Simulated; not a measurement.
# Charge states of H_F in KF

H on an F site (H_F) in KF (Fm3̄m), in a supercell of 54 atoms. The total energies were computed with HSE06. Formation energies are given with chemical potentials of the pure elements. For F that is the F-rich limit. Other conditions shift all charge states alike, by an amount that depends on the compounds of H too. Each straight piece belongs to one charge state, whose charge is the slope; dots mark the transition levels.

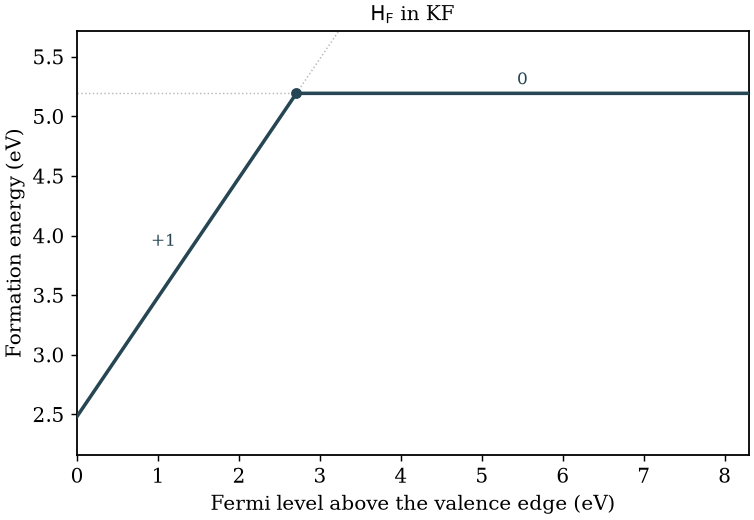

As the Fermi level rises through the gap, the lowest state goes +1 → 0. The transition level is ε(+1/0) = 2.71 eV, counted from the valence edge.

```
charge state  formation energy at the valence edge (eV)  at the conduction edge (eV)
          +1                                       2.49                        10.78
           0                                       5.19                         5.19
```

Charge states from +1 to −1 were run. In charge state −1 carriers would sit in a band of the host, so it is left out. The corrections for finite cell size reach 0.30 eV. The gap is 8.29 eV in HSE06; for gaps this wide it too falls short as a rule. The chemical potential of H is that of the pure element; where a compound with the host's elements holds it more firmly, the true limit is lower, which raises all these energies alike and leaves the levels alone.

Wall times in the study that this comes from, which may hold more runs than are used here, all on 4 threads of Arm Neoverse V1, shared host:

| run | level | formula | atoms | charge | k-mesh | cutoff | wall time |
| --- | --- | --- | --- | --- | --- | --- | --- |
| relaxation of atoms, from a saved state | HSE06, spin-polarised | K27HF26 | 54 | -1 | 1×1×1 | 420 eV | 3.6 min |
| relaxation of atoms, from a saved state | HSE06 | K27HF26 | 54 | 0 | 1×1×1 | 420 eV | 4.4 min |
| relaxation of atoms, from a saved state | HSE06, spin-polarised | K27HF26 | 54 | +1 | 1×1×1 | 420 eV | 3.7 min |
| SCF and fields at the nuclei, from a saved state | HSE06, spin-polarised | K27HF26 | 54 | -1 | 1×1×1 | 420 eV | 11 min |
| SCF, from a saved state | HSE06 | K27HF26 | 54 | 0 | 1×1×1 | 420 eV | 4.3 min |
| SCF and fields at the nuclei, from a saved state | HSE06, spin-polarised | K27HF26 | 54 | +1 | 1×1×1 | 420 eV | 11 min |
| SCF | HSE06 | KF | 54 | 0 | 1×1×1 | 420 eV | 3.9 min |
| SCF | HSE06 | KF | 2 | 0 | 8×8×8 | 420 eV | 7.7 s |
| place-levels (post-processing) | HSE06 | K27HF26 | 54 | 0 | – | – | 0.24 s |

Each time is that of one step. Some steps read the files of earlier runs, which need not all be listed here.
